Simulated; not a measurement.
# ReSe2 (layers cut from the bulk crystal): band gap by G0W0 on PBEsol, part 2 of 2

How far does one-shot GW move the PBEsol gap of ReSe2 (layers cut from the bulk crystal)?

PBEsol, then G0W0 on it, plane waves, PAW. Known limits of the many-body steps: not at the basis limit; coarse mesh for a sheet; no spin polarisation; d states lean on the start; no spin-orbit coupling.

So far. Step 2 (The PBEsol band structure): The gap is indirect, with the least direct gap 0.02 eV higher.

### 3. The quasiparticle correction

G0W0 replaces the xc potential by the self-energy, built once from these orbitals. Only a window of levels is corrected, while the sums run over the empty bands that the input names. This step takes PAW set soft_1 files.

This step: G0W0 on PBEsol, plane waves, PAW; PAW set soft_1.

File input.yaml:

```yaml
crystal:
  lattice:
    - [6.5168608899, -0.0687736726, 0.0]
    - [-3.2676615932, 5.8562068864, 0.0]
    - [0.0, 0.0, 30.8]
  atoms:
    - { symbol: Se, position: [0.9771816701, 0.3358341485, 0.445517196] }
    - { symbol: Se, position: [0.4865001905, 0.3878911192, 0.4386807865] }
    - { symbol: Se, position: [0.9872324562, 0.8465775793, 0.4594047552] }
    - { symbol: Se, position: [0.4805923478, 0.8814252825, 0.4536492854] }
    - { symbol: Re, position: [0.2021173185, 0.234041881, 0.4993166992] }
    - { symbol: Re, position: [0.6500650875, 0.2616883945, 0.497913531] }
    - { symbol: Re, position: [0.1481542775, 0.6246665988, 0.502086469] }
    - { symbol: Re, position: [0.5961020465, 0.6523131123, 0.5006833008] }
    - { symbol: Se, position: [0.8109869088, 0.039777414, 0.5405952448] }
    - { symbol: Se, position: [0.3176270172, 0.0049297109, 0.5463507146] }
    - { symbol: Se, position: [0.3117191745, 0.4984638741, 0.5613192135] }
    - { symbol: Se, position: [0.8210376949, 0.5505208449, 0.554482804] }
  periodic: [true, true, false]
kpoints:
  mp_grid: { grid: [2, 2, 1] }
hamiltonian:
  xc: pbesol
  pseudopotentials: { kind: paw, paw: { folder: soft_1 }, xc_functional: pbe }
scf:
  occupations: { method: fixed }
  convergence: { dr2_threshold: 1.0e-10 }
gw:
  n_empty_bands: 938
  ecut_chi: 50.0
  qp_bands: [v4, c4]
  qp_kpoints: band_edges
  screening: { model: contour_deformation }
```

Run with:

```console
$ dft run input.yaml --threads 4 --pin off --max-ram 17510MiB --backend cpu --events-out ev --progress --plain --runs-dir out
```

Numbers of over 12 decimals in the logs are rounded to 6 here.

Log:

```text
[...]
Crystal: 12 atoms, lattice volume = 1168.532 Å³
Basis set: ecut = 420 eV, 22787 PW (Γ)
Bands: 113, of which v1, the nominal top of the filled ones, is band 94 counted from 1 (93 counted from 0)
Symmetry: 2 space group operations
[...]
k-points: 4
[...]
SCF iter   1: F=—  HF=-86353.722678 eV  |F-HF|=—  |Δ(HF+E_count)|=         —  Δρ=1.65e-2  dr2=7.26e0  ethr=3.10e-3  ⟨swp⟩=7.0  Hψ=1799  notcnv=0  defer=60
[...]
SCF iter  16: F=-86351.989511 eV  HF=-86351.989511 eV  |F-HF|=3.49e-10  |Δ(HF+E_count)|=    0.00e0  Δρ=1.77e-8  dr2=6.00e-12  ethr=1.00e-12  ⟨swp⟩=2.8  Hψ=807  notcnv=0
SCF 1 converged in 16 iterations: F = -86351.989511 eV  dr2 = 6.00e-12
[...]
NSCF: frozen V_eff on 4 k-points
G₀W₀ screening: q 1/4
[... further progress lines ...]
[...]
SCF converged after 16 iterations
Free energy (F): -86351.989511 eV
[...]
Internal energy: -86351.989511 eV  (E = F + TS)
E sigma→0 (E₀):  -86351.989511 eV
Fermi energy:    -5.070619 eV
[...]
--- Band table (eV) ---
  k-point 0: bands = [... 90 lower, -5.5298, -5.5260, -5.1224, -5.0706, -3.7529, -3.1648, -3.0237, -2.9575, ... 15 higher]
  k-point 1: bands = [... 90 lower, -6.0282, -5.8534, -5.5215, -5.1483, -3.6811, -3.4091, -3.2456, -3.1614, ... 15 higher]
  k-point 2: bands = [... 90 lower, -5.8165, -5.7369, -5.6973, -5.4298, -3.5143, -3.4594, -3.4479, -3.3209, ... 15 higher]
  k-point 3: bands = [... 90 lower, -5.9847, -5.9016, -5.5963, -5.5393, -3.5861, -3.3164, -3.2619, -3.1264, ... 15 higher]
  ° read free of the cell's end (the report's vacuum.weakly_bound_levels)
--- G₀W₀: contour deformation, 7 samples at zero and on the imaginary axis and 1 off it, 4 q-points, 938 empty bands' worth ---
  eigenvalues of the whole cell's RPA ε∞ on this k-mesh (on a slab, of 1 + 4πα/V) = 1.1708, 3.9617, 4.3772; static W/v taken at q = 0 is 0.448131
  gw.qp_kpoints: band_edges: 4 of 4 stored k-points solved, in 1 pass; an edge of the gap read off the rows below is read off those points alone
    ik  band        ε_KS         Σx   Σc(E_QP)       V_xc       Z   E_QP_lin       E_QP  E_QP is
     0    91     -5.5298   -19.3432     1.9162   -17.4295  0.7320    -5.5273    -5.5273  root
     0    92     -5.5260   -21.7500     1.7172   -20.1987  0.7250    -5.3608    -5.3601  root
     0    93     -5.1224   -20.8264     1.8211   -19.1294  0.7334    -4.9988    -4.9984  root
     0    94     -5.0706   -21.3390     1.5686   -19.9334  0.7283    -4.9083    -4.9076  root
     0    95     -3.7529   -15.0588    -2.8872   -18.7130  0.7343    -2.9630    -2.9858  root
     0    96     -3.1648   -15.1666    -3.2050   -19.1768  0.7316    -2.3314    -2.3595  root
     0    97     -3.0237   -16.5905    -3.3269   -20.7847  0.7228    -2.1179    -2.1564  root
     0    98     -2.9575   -15.7233    -3.4239   -19.9680  0.7237    -2.1032    -2.1367  root
     1    91     -6.0282   -19.6192     1.9721   -17.6667  0.7267    -6.0087    -6.0087  root
     1    92     -5.8534   -19.0865     2.0022   -17.0418  0.7249    -5.8960    -5.8959  root
     1    93     -5.5215   -21.4069     1.7882   -19.7785  0.7221    -5.3624    -5.3617  root
     1    94     -5.1483   -21.1348     1.7560   -19.5277  0.7305    -5.0001    -4.9995  root
     1    95     -3.6811   -15.0615    -3.0473   -18.8686  0.7321    -2.8986    -2.9214  root
     1    96     -3.4091   -14.9911    -3.2763   -19.0545  0.7328    -2.5960    -2.6219  root
     1    97     -3.2456   -15.6106    -3.5732   -20.0674  0.7342    -2.3262    -2.3621  root
     1    98     -3.1614   -17.3598    -3.2438   -21.4860  0.7232    -2.2415    -2.2789  root
     2    91     -5.8165   -20.3253     2.0160   -18.3598  0.7203    -5.7661    -5.7660  root
     2    92     -5.7369   -18.9475     1.9625   -16.9459  0.7285    -5.7760    -5.7760  root
     2    93     -5.6973   -20.3799     2.0196   -18.3968  0.7257    -5.6609    -5.6608  root
     2    94     -5.4298   -20.1054     1.8741   -18.3008  0.7292    -5.3605    -5.3603  root
     2    95     -3.5143   -15.8292    -3.0642   -19.6956  0.7300    -2.6856    -2.7122  root
     2    96     -3.4594   -15.5003    -3.4418   -19.7793  0.7321    -2.5919    -2.6222  root
     2    97     -3.4479   -15.4232    -3.1831   -19.4019  0.7307    -2.6256    -2.6523  root
     2    98     -3.3209   -16.5407    -3.3351   -20.7563  0.7295    -2.4052    -2.4405  root
     3    91     -5.9847   -20.5167     2.0099   -18.5744  0.7200    -5.9173    -5.9171  root
     3    92     -5.9016   -19.9802     1.9731   -18.0403  0.7273    -5.8684    -5.8684  root
     3    93     -5.5963   -18.7131     2.0259   -16.6212  0.7301    -5.6624    -5.6622  root
     3    94     -5.5393   -21.0885     1.9182   -19.2809  0.7258    -5.4290    -5.4287  root
     3    95     -3.5861   -15.6696    -3.4047   -19.9328  0.7344    -2.6957    -2.7277  root
     3    96     -3.3164   -14.6947    -3.2785   -18.7478  0.7332    -2.5164    -2.5417  root
     3    97     -3.2619   -16.2806    -3.3239   -20.4588  0.7268    -2.3737    -2.4076  root
     3    98     -3.1264   -15.7832    -3.2781   -19.8812  0.7300    -2.2752    -2.3065  root
```

Elapsed: 15 min, on 4 threads of Arm Neoverse V2, shared host; peak memory 13 GiB; 58 min of CPU time.

This step gave:

```
bands summed                                 : 1032
plane waves in the screening matrix          : 931
q-points in the mesh                         : 4
G0W0 gap on the mesh                         : 1.922 eV
k of the valence top                         : 0, 0, 0
k of the conduction bottom                   : 0, 0, 0
starting gap on the mesh                     : 1.318 eV
Z at the valence top                         : 0.7283
Z at the conduction bottom                   : 0.7343
least direct G0W0 gap on the computed points : 1.922 eV
```

The gap on the mesh goes from 1.32 eV to 1.92 eV, a correction of +0.60 eV. Between the two edge states, bare exchange in place of the xc potential would open the gap by 5.06 eV, and correlation takes back 4.46 eV. The start differs from the 1.29 eV found before because this mesh misses an edge.

Limits: finite bands, cutoff and mesh; coarse mesh for a sheet; no spin polarisation; d states lean on the start; no spin-orbit coupling. v1 is the top filled band, c1 the lowest empty one. The levels before and after the correction (eV, zero at the valence-band top of each column):

|  | conduction bottom | valence top |
| --- | --- | --- |
| Kohn-Sham | 1.32 | 0.00 |
| G0W0 | 1.92 | 0.00 |

|  | level | occupation | energy (eV) |
| --- | --- | --- | --- |
| Kohn-Sham | Γ v4 | 2 | -0.459 |
| Kohn-Sham | Γ v3 | 2 | -0.455 |
| Kohn-Sham | Γ v2 | 2 | -0.052 |
| Kohn-Sham | Γ v1 | 2 | 0.000 |
| Kohn-Sham | Γ c1 | 0 | 1.318 |
| Kohn-Sham | Γ c2 | 0 | 1.906 |
| Kohn-Sham | Γ c3 | 0 | 2.047 |
| Kohn-Sham | Γ c4 | 0 | 2.113 |
| G0W0 | Γ v4 | 2 | -0.620 |
| G0W0 | Γ v3 | 2 | -0.452 |
| G0W0 | Γ v2 | 2 | -0.091 |
| G0W0 | Γ v1 | 2 | 0.000 |
| G0W0 | Γ c1 | 0 | 1.922 |
| G0W0 | Γ c2 | 0 | 2.548 |
| G0W0 | Γ c3 | 0 | 2.751 |
| G0W0 | Γ c4 | 0 | 2.771 |

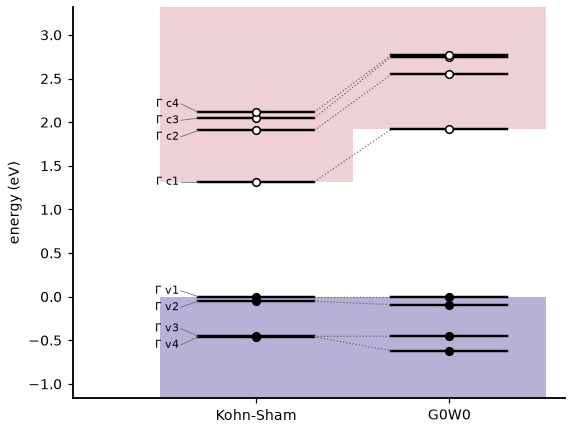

Levels before and after the correction. Shaded: valence and conduction bands. Filled marks are occupied levels, open marks empty ones.

The parts of the quasiparticle energy at the two band edges (eV; QP = start + Σx + Σc − Vxc):

| run | edge | start | Σx | Σc | Vxc | Z | QP |
| --- | --- | --- | --- | --- | --- | --- | --- |
| G0W0 | valence top | -5.07 | -21.34 | 1.57 | -19.93 | 0.73 | -4.91 |
| G0W0 | conduction bottom | -3.75 | -15.06 | -2.89 | -18.71 | 0.73 | -2.99 |

The mesh misses an edge: the PBEsol gap is 1.32 eV on it and 1.29 eV over path and its own mesh together. Taking the shift of +0.60 eV as rigid gives 1.90 eV for the zone.

### 4. Summary of results

```
PBEsol gap                           : 1.29 eV, indirect (only 23 meV under the direct gap)
G0W0 gap on the mesh                 : 1.92 eV, from k = Γ to k = Γ
G0W0 gap over the zone (rigid shift) : 1.90 eV
GW settings                          : 2×2×1 mesh, 938 empty bands, screening to 50 eV, PAW set soft_1 files
known limits                         : not at the basis limit; coarse mesh for a sheet; no spin polarisation; d states lean on the start; no spin-orbit coupling
```

**Reading.** The correction moves the gap on the mesh from 1.32 eV to 1.92 eV (+0.60 eV): the valence edge shifts by +0.16 eV and the conduction edge by +0.77 eV on the run's own scale; in a sheet such absolute shifts are far from their band limit. Z is 0.73 and 0.73 at the edges, as usual for well-defined quasiparticles. The GW step took 15 min, about 13 times the 68 s of the PBEsol step. The run is at finite bands, cutoff and mesh; with a second rung (487 bands and 28 eV gave 1.86 eV, 1032 bands and 50 eV 1.92 eV), a line in one over the bands estimates the limit at 1.98 eV on this mesh. The mesh in the plane is coarse for a sheet; gap and any exciton binding can still move on denser ones. The runs have no spin polarisation. For a closed low-spin shell that is the natural state; where a d or f shell is open it is a constraint, and the gap is then not the crystal's own. With d states at the gap, one-shot GW leans hard on its start. The many-body steps are scalar-relativistic: spin-orbit coupling is not in them.

[Paths, hosts, dates, memory and timing lines, banners, echoed tables and standing remarks are left out of the program output.]

[Logs are printed without paths, hosts, clocks, repeated set-up lines and the standing remarks that a program may print on its own settings, such as how far it seeks lower states.]

[Runs of the session that timed out or met a known fault of the program may be left out.]

[Cells called generated may have been cut or substituted from an entry of the Crystallography Open Database or the Materials Project.]

[Hosts, paths, dates, database ids (printed as entryN), source tags and the programs' standing remarks are cut or masked in the printed files.]
